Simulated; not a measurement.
# Charge state −1 of B_Ca in CaO (Fm-3m)

How does the lattice of CaO (Fm-3m) respond to B_Ca at charge −1, and which states lie at the filling edge? The model is a cell of 54 host atoms with 1 Ca taken out and 1 B put in.

Program: an electronic-structure code. Level of theory: plane-wave PAW DFT, r2SCAN; relaxation and single points of a defect supercell at fixed charge in a uniform background. Results are calculated unless marked as measured.

## (1) Set-up

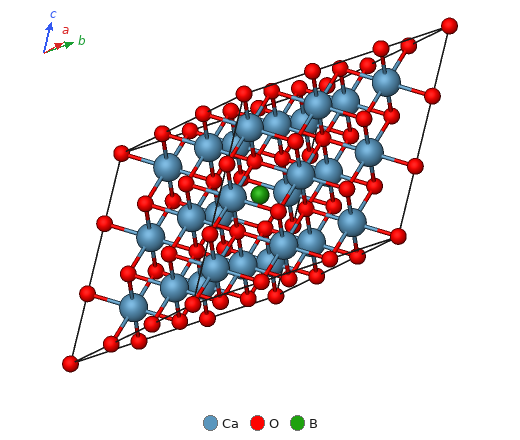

Start, viewed from a free direction; calcium blue, oxygen red, boron green. Bonds to atoms that aren't drawn are left out. Some periodic images of atoms are drawn too.

The cell holds 54 atoms: 26 Ca, 27 O and 1 B. Its edges and angles: a = 10.173 Å, b = 10.173 Å, c = 10.173 Å, α = 60.0°, β = 60.0°, γ = 60.0°. It derives from CaO (space group Fm-3m). Nearest the centre at fractional (0.667, 0.667, 0.333): B51 at 0.00 Å, O28 at 2.40 Å, O44 at 2.40 Å, O32 at 2.40 Å, O34 at 2.40 Å, O46 at 2.40 Å, O50 at 2.40 Å, Ca21 at 3.39 Å. The cell carries charge −1.

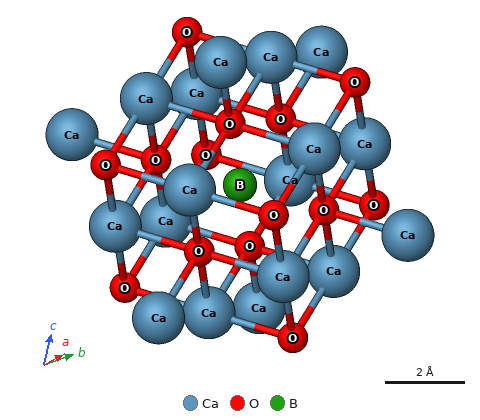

The atoms within 5 Å of the centre.

Coordinates:

```xyz
54
Lattice="0.0000 7.1931 7.1931 7.1931 0.0000 7.1931 7.1931 7.1931 0.0000" Properties=species:S:1:pos:R:3 pbc="T T T"
Ca    0.0000    0.0000    0.0000
O     2.3977    2.3977    2.3977
Ca    2.3977    2.3977    0.0000
O     4.7954    4.7954    2.3977
Ca    4.7954    4.7954    0.0000
O     7.1931    7.1931    2.3977
Ca    2.3977    0.0000    2.3977
O     4.7954    2.3977    4.7954
Ca    4.7954    2.3977    2.3977
O     7.1931    4.7954    4.7954
Ca    7.1931    4.7954    2.3977
O     9.5908    7.1931    4.7954
Ca    4.7954    0.0000    4.7954
O     7.1931    2.3977    7.1931
Ca    7.1931    2.3977    4.7954
O     9.5908    4.7954    7.1931
Ca    9.5908    4.7954    4.7954
O    11.9885    7.1931    7.1931
Ca    0.0000    2.3977    2.3977
O     2.3977    4.7954    4.7954
Ca    2.3977    4.7954    2.3977
O     4.7954    7.1931    4.7954
Ca    4.7954    7.1931    2.3977
O     7.1931    9.5908    4.7954
Ca    2.3977    2.3977    4.7954
O     4.7954    4.7954    7.1931
Ca    4.7954    4.7954    4.7954
O     7.1931    7.1931    7.1931
Ca    7.1931    7.1931    4.7954
O     9.5908    9.5908    7.1931
Ca    4.7954    2.3977    7.1931
O     7.1931    4.7954    9.5908
Ca    7.1931    4.7954    7.1931
O     9.5908    7.1931    9.5908
Ca    9.5908    7.1931    7.1931
O    11.9885    9.5908    9.5908
Ca    0.0000    4.7954    4.7954
O     2.3977    7.1931    7.1931
Ca    2.3977    7.1931    4.7954
O     4.7954    9.5908    7.1931
Ca    4.7954    9.5908    4.7954
O     7.1931   11.9885    7.1931
Ca    2.3977    4.7954    7.1931
O     4.7954    7.1931    9.5908
Ca    4.7954    7.1931    7.1931
O     7.1931    9.5908    9.5908
Ca    7.1931    9.5908    7.1931
O     9.5908   11.9885    9.5908
Ca    4.7954    4.7954    9.5908
O     7.1931    7.1931   11.9885
B     7.1931    7.1931    9.5908
O     9.5908    9.5908   11.9885
Ca    9.5908    9.5908    9.5908
O    11.9885   11.9885   11.9885
```

Known beforehand: the electronic dielectric constant, 3.85, and the static one, 16.67, computed on the host (DFPT, PBEsol, on the r2SCAN cell), and a cell off the functional's own equilibrium shifts the ionic part.

The cell's shortest repeat is 10.2 Å.

## (2) Geometry, r2SCAN

Random displacements of about 0.05 Å break the site symmetry at the start, so that the relaxation can reach a distorted minimum if there is one. Forces are taken at one point at (¼, ¼, ¼). The cell holds 1 electron more than the neutral one, with a uniform background that keeps it neutral on the whole.

File qm1.relax/input.yaml:

```yaml
crystal:
  lattice:
    - [0.0, 2.39769239, 2.39769239]
    - [2.39769239, 0.0, 2.39769239]
    - [2.39769239, 2.39769239, 0.0]
  atoms:
    - { symbol: Ca, position: [0.0, 0.0, 0.0] }
    - { symbol: O, position: [0.5, 0.5, 0.5] }
  supercell: [3, 3, 3]
  defects: [{ substitution: { at: 50, symbol: B } }]
total_charge: -1
basis:
  ecutwfc: 500
  xc_grid: 2
hamiltonian:
  xc: r2scan
  pseudopotentials: { kind: paw, paw: { folder: soft_1 } }
kpoints:
  mp_grid: { grid: [1, 1, 1], shift: [0.25, 0.25, 0.25] }
scf:
  occupations: { method: fixed }
  max_iter: 80
output:
  forces: true
  charged_corrections: { epsilon: 3.85, static_epsilon: 16.67 }
relax:
  f_tol: 0.02
  max_steps: 80
  random_displacement: { amplitude: 0.05, seed: 6534 }
checkpoint:
  write: "../qm1.relax.run"
  compress: false
  write_wavefunctions: true
  write_every: 100000
```

Launch:

```
> dft run input.yaml --threads 4 --pin off --max-ram 7536MiB --backend cpu --events-out ev --progress --plain --runs-dir out
```

Numbers of over 12 decimals in the logs are rounded to 6 here.

What it wrote:

```text
[... repeated set-up lines and file paths are left out, and long positions are rounded to six places ...]
Engine: dft, aarch64-unknown-linux-gnu
Pseudopotentials: kind: paw
Pseudopotential: Ca, paw, valence charge 10, recommended cutoff 500 eV (meta_gga), soft_1/Ca.paw
Pseudopotential: O, paw, valence charge 6, recommended cutoff 500 eV (meta_gga), soft_1/O.paw
Pseudopotential: B, paw, valence charge 3, recommended cutoff 500 eV (meta_gga), soft_1/B.paw
Functional definition: r2SCAN
  parameter k0 = 0.174
  parameter k1 = 0.065
  parameter a1 = 4.9479
  exchange = r2scan_x(k0 = k0, k1 = k1, a1 = a1)
  correlation = r2scan_c
Crystal: 54 atoms, lattice volume = 744.345 Å³
Basis set: ecut = 500 eV, 18883 PW (Γ), exchange–correlation on 150×150×150 points (8 copies of the dense FFT grid, shifted against one another)
Bands: 267, of which v1, the nominal top of the filled ones, is band 213 counted from 1 (212 counted from 0)
Symmetry: 1 space group operations
k-points: 1
Non-local potential: Ca, projectors of the file, l = 0: 3, l = 1: 2, l = 2: 2
Non-local potential: O, projectors of the file, l = 0: 2, l = 1: 2, l = 2: 1
Non-local potential: B, projectors of the file, l = 0: 2, l = 1: 2, l = 2: 1
PAW form: soft (Blöchl's): semilocal exchange-correlation on the pseudo side does not see the compensation charge
PAW frozen core: Ca, regenerated for the run's functional (the file was generated under x = pbe(κ = 0.804, μ = 0.219515), c = pbe(β = 0.066725))
PAW frozen core: O, regenerated for the run's functional (the file was generated under x = pbe(κ = 0.804, μ = 0.219515), c = pbe(β = 0.066725))
PAW frozen core: B, regenerated for the run's functional (the file was generated under x = pbe(κ = 0.804, μ = 0.219515), c = pbe(β = 0.066725))
PAW one-centre angular grid: Ca, 302 points (default); XC on 160 Gauss nodes
PAW one-centre angular grid: O, 302 points (default); XC on 160 Gauss nodes
PAW one-centre angular grid: B, 302 points (default); XC on 223 of its mesh's 2233 points in the sphere
Initial density: superposition of atomic densities (chi_scale 0.1, normalization cell, long waves kept (reshape's long-wave potential 0.24 eV rms))
Initial wavefunctions: pseudopotential atomic-orbital guess
Functional: x = r2scan, c = r2scan; τ floored in thin density (d = 2e-4 eV/Å³)
SCF iter   1: F=—  HF=-62961.899699 eV  |F-HF|=—  |Δ(HF+E_count)|=         —  Δρ=8.98e-2  dr2=6.19e1  dr2_τ=1.29e0  ethr=3.10e-3  ⟨swp⟩=5.0  Hψ=821  notcnv=0  defer=54
preconditioner: auto → Resta (q_TF=auto, 2.486 Å⁻¹)  ε∞=3.1  [insulator: Δε(μ)=0.184 eV  Ē_g=18.169 eV  n_scr=180 (ndim 8)  ℏωp=26.3 eV  f_vac=0.000  ε∞_Penn≈3.1]
SCF iter   2: F=—  HF=-62955.166635 eV  |F-HF|=—  |Δ(HF+E_count)|=    6.73e0  Δρ=3.79e-2  dr2=1.20e1  dr2_τ=1.86e0  ethr=3.10e-3  ⟨swp⟩=5.0  Hψ=515  notcnv=0  defer=54
SCF iter   3: F=—  HF=-62954.544458 eV  |F-HF|=—  |Δ(HF+E_count)|=   6.22e-1  Δρ=1.77e-2  dr2=2.38e0  dr2_τ=1.72e-1  ethr=2.81e-3  ⟨swp⟩=4.0  Hψ=387  notcnv=0  defer=51
SCF iter   4: F=—  HF=-62955.475441 eV  |F-HF|=—  |Δ(HF+E_count)|=   9.31e-1  Δρ=6.34e-3  dr2=2.43e-1  dr2_τ=2.45e-2  ethr=5.59e-4  ⟨swp⟩=5.0  Hψ=522  notcnv=0  defer=51
SCF iter   5: F=—  HF=-62955.540082 eV  |F-HF|=—  |Δ(HF+E_count)|=   6.46e-2  Δρ=3.40e-3  dr2=7.46e-2  dr2_τ=9.50e-3  ethr=5.71e-5  ⟨swp⟩=4.0  Hψ=377  notcnv=0  defer=51
SCF iter   6: F=—  HF=-62955.529179 eV  |F-HF|=—  |Δ(HF+E_count)|=   1.09e-2  Δρ=5.69e-4  dr2=1.38e-3  dr2_τ=2.73e-4  ethr=1.75e-5  ⟨swp⟩=2.0  Hψ=310  notcnv=0  defer=52
SCF iter   7: F=—  HF=-62955.532367 eV  |F-HF|=—  |Δ(HF+E_count)|=   3.19e-3  Δρ=1.49e-4  dr2=1.05e-4  dr2_τ=1.60e-5  ethr=3.25e-7  ⟨swp⟩=3.0  Hψ=483  notcnv=0  defer=52
SCF iter   8: F=—  HF=-62955.532458 eV  |F-HF|=—  |Δ(HF+E_count)|=   9.12e-5  Δρ=1.02e-4  dr2=6.27e-5  dr2_τ=7.11e-6  ethr=2.46e-8  ⟨swp⟩=4.0  Hψ=544  notcnv=0  defer=52
SCF iter   9: F=-62955.532447 eV  HF=-62955.532447 eV  |F-HF|=2.08e-7  |Δ(HF+E_count)|=   1.09e-5  Δρ=1.42e-5  dr2=9.26e-7  dr2_τ=1.59e-7  ethr=2.35e-9  ⟨swp⟩=4.0  Hψ=775  notcnv=0
SCF 1 converged in 9 iterations: F = -62955.532447 eV  dr2 = 9.26e-7
  greatest PAW one-centre occupation: 0.995 electrons in one spin orbital (limit 2), on the Ca atom at site 48 (counted from 0), in its partial waves of l = 0
relax step   1: F+E_penalty+E_count = -62955.53244744 eV  Δ(F+E_penalty+E_count) = +0.000e0 eV  max|allowed force component| = 1.282e0 eV/Å  Δτ_max = 0.0000 Å  (9 SCF iters, dr2 threshold 1.00e-5 eV, accepted)
[... the SCF cycles and remarks between the steps are left out from here to the last step ...]
relax step   2: F+E_penalty+E_count = -62955.96368367 eV  Δ(F+E_penalty+E_count) = -4.312e-1 eV  max|allowed force component| = 9.069e-1 eV/Å  Δτ_max = 0.1966 Å  (7 SCF iters, dr2 threshold 1.00e-4 eV, accepted)
relax step   3: F+E_penalty+E_count = -62956.55752055 eV  Δ(F+E_penalty+E_count) = -5.938e-1 eV  max|allowed force component| = 3.013e-1 eV/Å  Δτ_max = 0.2000 Å  (6 SCF iters, dr2 threshold 5.14e-5 eV, accepted)
relax step   4: F+E_penalty+E_count = -62956.63792704 eV  Δ(F+E_penalty+E_count) = -8.041e-2 eV  max|allowed force component| = 2.758e-1 eV/Å  Δτ_max = 0.0735 Å  (6 SCF iters, dr2 threshold 1.00e-5 eV, accepted)
relax step   5: F+E_penalty+E_count = -62956.71003989 eV  Δ(F+E_penalty+E_count) = -7.211e-2 eV  max|allowed force component| = 5.149e-1 eV/Å  Δτ_max = 0.1953 Å  (7 SCF iters, dr2 threshold 8.39e-6 eV, accepted)
relax step   6: F+E_penalty+E_count = -62956.96900907 eV  Δ(F+E_penalty+E_count) = -2.590e-1 eV  max|allowed force component| = 1.528e0 eV/Å  Δτ_max = 0.1951 Å  (7 SCF iters, dr2 threshold 1.00e-4 eV, accepted)
relax step   7: F+E_penalty+E_count = -62957.73480053 eV  Δ(F+E_penalty+E_count) = -7.658e-1 eV  max|allowed force component| = 1.102e0 eV/Å  Δτ_max = 0.1993 Å  (6 SCF iters, dr2 threshold 1.00e-4 eV, accepted)
relax step   8: F+E_penalty+E_count = -62957.96970570 eV  Δ(F+E_penalty+E_count) = -2.349e-1 eV  max|allowed force component| = 5.940e0 eV/Å  Δτ_max = 0.1964 Å  (6 SCF iters, dr2 threshold 1.00e-4 eV, accepted)
relax step   9: F+E_penalty+E_count = -62958.22515409 eV  Δ(F+E_penalty+E_count) = -2.554e-1 eV  max|allowed force component| = 2.528e0 eV/Å  Δτ_max = 0.1950 Å  (6 SCF iters, dr2 threshold 1.00e-4 eV, accepted)
relax step  10: F+E_penalty+E_count = -62958.46804824 eV  Δ(F+E_penalty+E_count) = -2.429e-1 eV  max|allowed force component| = 8.436e-1 eV/Å  Δτ_max = 0.2000 Å  (6 SCF iters, dr2 threshold 1.00e-4 eV, accepted)
relax step  11: F+E_penalty+E_count = -62958.45652449 eV  Δ(F+E_penalty+E_count) = +1.152e-2 eV  max|allowed force component| = 4.350e-1 eV/Å  Δτ_max = 0.1214 Å  (6 SCF iters, dr2 threshold 7.92e-5 eV, rejected (line search))
relax step  12: F+E_penalty+E_count = -62958.50501441 eV  Δ(F+E_penalty+E_count) = -3.697e-2 eV  max|allowed force component| = 1.475e-1 eV/Å  Δτ_max = 0.0607 Å  (8 SCF iters, accepted)
relax step  13: F+E_penalty+E_count = -62958.50649139 eV  Δ(F+E_penalty+E_count) = -1.477e-3 eV  max|allowed force component| = 1.739e-2 eV/Å  Δτ_max = 0.0290 Å  (6 SCF iters, dr2 threshold 1.36e-6 eV, accepted)
iter 1 solved again at ethr=6.63e-11 eV; its pass at ethr=3.10e-3 eV (dr2=2.83e-7 eV) is discarded
SCF iter   1: F=—  HF=-62958.506491 eV  |F-HF|=—  |Δ(HF+E_count)|=         —  Δρ=6.76e-6  dr2=2.82e-7  dr2_τ=2.72e-8  ethr=6.63e-11  ⟨swp⟩=1.0  Hψ=645  notcnv=0  defer=49
SCF iter   2: F=-62958.506491 eV  HF=-62958.506491 eV  |F-HF|=2.60e-8  |Δ(HF+E_count)|=   2.31e-8  Δρ=3.07e-6  dr2=6.59e-8  dr2_τ=7.01e-9  ethr=2.35e-11  ⟨swp⟩=2.0  Hψ=784  notcnv=0
SCF 14 converged in 2 iterations: F = -62958.506491 eV  dr2 = 6.59e-8
relax step  14: F+E_penalty+E_count = -62958.50649149 eV  Δ(F+E_penalty+E_count) = -9.859e-8 eV  max|allowed force component| = 1.750e-2 eV/Å  Δτ_max = 0.0000 Å  (2 SCF iters, accepted)
NSCF: frozen V_eff on 1 k-points
the band table was solved once a step of the walk had ended and its energy, with any forces and stress, was formed, with the checks that follow a solve (1234 applications of the Hamiltonian). They found nothing against the state; [...]
iter 1 solved again at ethr=1.54e-11 eV; its pass at ethr=3.10e-3 eV (dr2=6.58e-8 eV) is discarded
SCF iter   1: F=—  HF=-62958.506491 eV  |F-HF|=—  |Δ(HF+E_count)|=         —  Δρ=3.07e-6  dr2=6.58e-8  dr2_τ=7.00e-9  ethr=1.54e-11  ⟨swp⟩=1.0  Hψ=745  notcnv=0
SCF iter   2: F=-62958.506491 eV  HF=-62958.506491 eV  |F-HF|=1.44e-8  |Δ(HF+E_count)|=   2.11e-8  Δρ=1.79e-6  dr2=2.56e-8  dr2_τ=1.03e-9  ethr=1.54e-11  ⟨swp⟩=4.0  Hψ=570  notcnv=0
SCF 15 converged in 2 iterations: F = -62958.506491 eV  dr2 = 2.56e-8
NSCF: frozen V_eff on 1 k-points
the band table was solved once a step of the walk had ended and its energy, with any forces and stress, was formed, with the checks that follow a solve (879 applications of the Hamiltonian). They found nothing against the state; [...]
SCF converged after 2 iterations
Free energy (F): -62958.506491 eV
Harris-Foulkes:  -62958.506491 eV  (|F-HF|=1.44e-8)
Internal energy: -62958.506491 eV  (E = F + TS)
E sigma→0 (E₀):  -62958.506491 eV
Fermi energy:    8.915062 eV
--- Per-component energies (eV) ---
  E_band       = -3036.846876
  E_kinetic    = 11327.380496
  E_local      = -24256.632177  (includes V_loc(G=0)·N_el)
  E_nonlocal   = 3740.949652
  E_hartree    = 8140.504592
  E_xc         = -5314.493668
  E_vxc        = -7565.505542  (∫ρ·V_xc dr)
  E_paw        = -27178.099032  (= ΣΔE_a)
  E_vpaw       = -3028.794938  (= ΣTr[D̂ρ^β])
  E_aug_tail   = 0.007191  (compensation charges beyond the density's cutoff)
  E_vtau       = 464.737843  (kinetic-family band-sum trace: ∫τ·v_τ [+ j·A + Jᵃ·Aᵃ] dr)
  E_ewald      = -29411.505388
  E_core_change = -6.618157  (= ΣΔE_core)
  E_smearing   = -0.000000  (= −TS)
  E_closure    = -0.000000  (closes the sum)
  E_deformation_potential = -18.918874  (in the stress; not in F)
  Σ components = -62958.506491   (vs F -62958.506491, Δ=0.00e0)
--- Forces (eV/Å), atoms counted from 1 ---
  atom   1  Ca    -0.00023913    -0.00067473     0.00279113
  atom   2  O      0.00335924     0.00472708     0.00079056
  [... 25 atoms left out ...]
  atom  28  O      0.00300636    -0.00784409    -0.00134335
  [... 3 atoms left out ...]
  atom  32  O     -0.00252517     0.00426298    -0.00211152
  atom  33  Ca    -0.00117751    -0.00653575     0.00084305
  atom  34  O      0.00216306     0.00056123     0.00355313
  atom  35  Ca     0.00872599     0.00240867    -0.00405558
  [... 8 atoms left out ...]
  atom  44  O     -0.00144017    -0.00667335     0.00256384
  atom  45  Ca    -0.01158082     0.00396781    -0.00924734
  atom  46  O     -0.00376635     0.00218156    -0.00034331
  [... 3 atoms left out ...]
  atom  50  O      0.00365883     0.00135844     0.00231948
  atom  51  B      0.00783121     0.01708591     0.01227335
  [... 3 atoms left out ...]
  max |Σ_I F_I| component: 2.63e-2 eV/Å
--- Charged-cell corrections in eV (Makov–Payne, q = -1.000 e, ε = 16.670) ---
  F (periodic)     = -62958.506491  (uncorrected; the corrections below are reported, never added to it)
  E_corr1          = +0.137647  (monopole, q²α_M/2εL)
  F Makov-Payne    = -62958.368844  (F + E_corr1; no measured alignment; for a localised charge, not one spread in a band: unchecked)
  no potential alignment in this run, which stands beside a crystal: run the host's input off dft write-host-input, and read the two finished runs by dft place-levels (neither reads a slab, a wire or a sheet, whose cell leaves a vacuum)
--- Band table (eV) ---
  k-point 0: bands = ["-32.0840", "-32.0055", "-31.9910", "-31.9896", [... 259 left out ...] "15.5229", "15.5576", "15.5898", "15.5959"]
--- Relaxed structure (14 steps of the walk, 13 accepted, 0 SCFs on fresh bases) ---
  F+E_penalty+E_count = -62958.50649149 eV   max|allowed force component| = 1.750e-2 eV/Å
  atoms:
    - { symbol: Ca, position: [0.001449, 0.005286, -0.005668] }
    - { symbol: O, position: [0.168494, 0.165341, 0.164594] }
    [... 25 atoms left out ...]
    - { symbol: O, position: [0.484001, 0.482122, 0.517345] }
    [... 3 atoms left out ...]
    - { symbol: O, position: [0.487200, 0.846574, 0.152943] }
    - { symbol: Ca, position: [0.344785, 0.666543, 0.333094] }
    - { symbol: O, position: [0.483357, 0.850286, 0.517481] }
    - { symbol: Ca, position: [0.341363, 0.666536, 0.659061] }
    [... 8 atoms left out ...]
    - { symbol: O, position: [0.851571, 0.482159, 0.149761] }
    - { symbol: Ca, position: [0.667330, 0.340589, 0.333111] }
    - { symbol: O, position: [0.825301, 0.507371, 0.491184] }
    [... 3 atoms left out ...]
    - { symbol: O, position: [0.851720, 0.850264, 0.149118] }
    - { symbol: B, position: [0.734996, 0.598685, 0.400921] }
    [... 3 atoms left out ...]
```

It took 3.3 min on 4 threads of Arm Neoverse V1, shared host; peak memory 1.9 GiB.

Relaxation path:

| step | energy less that of the first step (eV) | largest force component (eV/Å) |
| --- | --- | --- |
| 1 | 0.0000 | 1.2821 |
| 2 | -0.4312 | 0.9069 |
| 3 | -1.0251 | 0.3013 |
| 4 | -1.1055 | 0.2758 |
| 5 | -1.1776 | 0.5149 |
| 6 | -1.4366 | 1.5281 |
| 7 | -2.2024 | 1.1017 |
| 8 | -2.4373 | 5.9400 |
| 9 | -2.6927 | 2.5285 |
| 10 | -2.9356 | 0.8436 |
| 11 | -2.9241 | 0.4350 |
| 12 | -2.9726 | 0.1475 |
| 13 | -2.9740 | 0.0174 |
| 14 | -2.9740 | 0.0175 |

Relaxation step 11 was tried and not accepted.

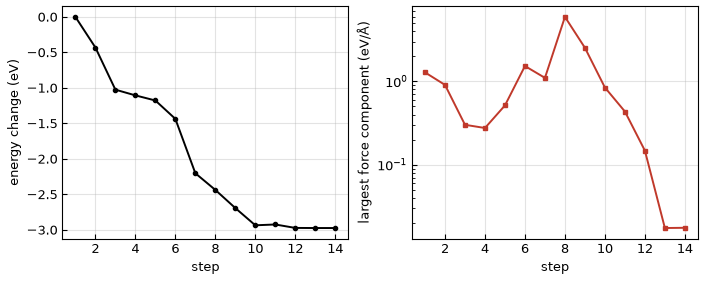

Energy and largest force along the relaxation.

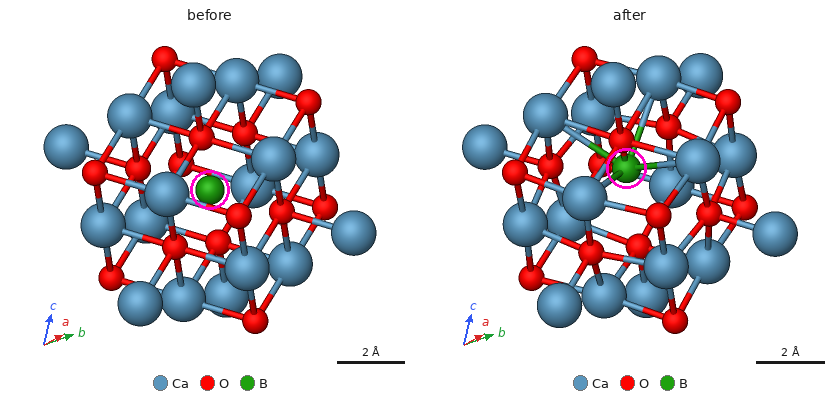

Before and after: the atoms that start within 5 Å of the centre. B51, which moves most, is ringed if it is among them.

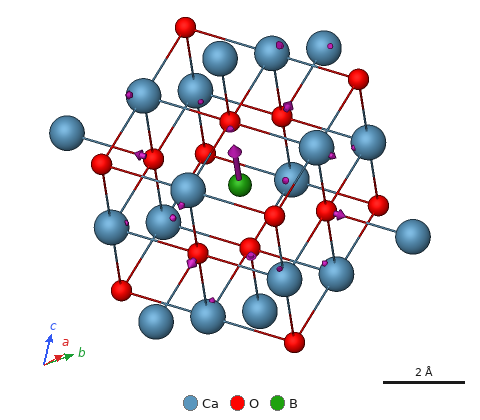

Displacements in the relaxation from the typed sites near the centre, exaggerated, the mean shift taken out; the longest in the cell stands for 0.97 Å.

The atoms that moved most (Å, from the sites as typed, ahead of the random displacement, the mean shift of all atoms taken out):

| atom | dx | dy | dz | length |
| --- | --- | --- | --- | --- |
| B51 | 0.000 | 0.971 | -0.001 | 0.971 |
| O34 | 0.251 | 0.000 | -0.001 | 0.251 |
| O50 | -0.001 | 0.000 | 0.251 | 0.251 |
| O28 | -0.001 | 0.003 | -0.247 | 0.247 |
| O44 | -0.247 | 0.003 | -0.001 | 0.247 |
| O32 | 0.000 | -0.197 | 0.000 | 0.197 |
| Ca47 | 0.000 | -0.046 | -0.141 | 0.149 |
| Ca9 | -0.141 | -0.046 | 0.000 | 0.148 |

The largest force component ends at 0.0175 eV/Å, within the tolerance of 0.02 eV/Å. The energy fell by 2.97 eV, counted from the randomly displaced start.

Neighbours of B51 at the end:

| atom | distance (Å) |
| --- | --- |
| O46 | 1.299 |
| O28 | 2.815 |
| O44 | 2.816 |
| O34 | 2.821 |
| O50 | 2.822 |
| Ca53 | 2.888 |
| Ca47 | 2.889 |
| Ca15 | 2.889 |
| Ca9 | 2.890 |

Among the atoms that came to bonding distance: O46–B51 1.30 Å (from 2.40).

(Continued in part 2 of 2.)

[Logs are printed without paths, hosts, clocks, repeated set-up lines and the standing remarks that a program may print on its own settings, such as how far it seeks lower states.]

[Hosts, paths, dates, database ids (printed as entryN), source tags and the programs' standing remarks are cut or masked in the printed files.]

[A defect's name tells the site on which it was built; relaxed atoms can leave that site.]

[For some hosts the program warned that the k-mesh of the response run may be too coarse for force constants and the static dielectric constant; such warnings are not shown here.]
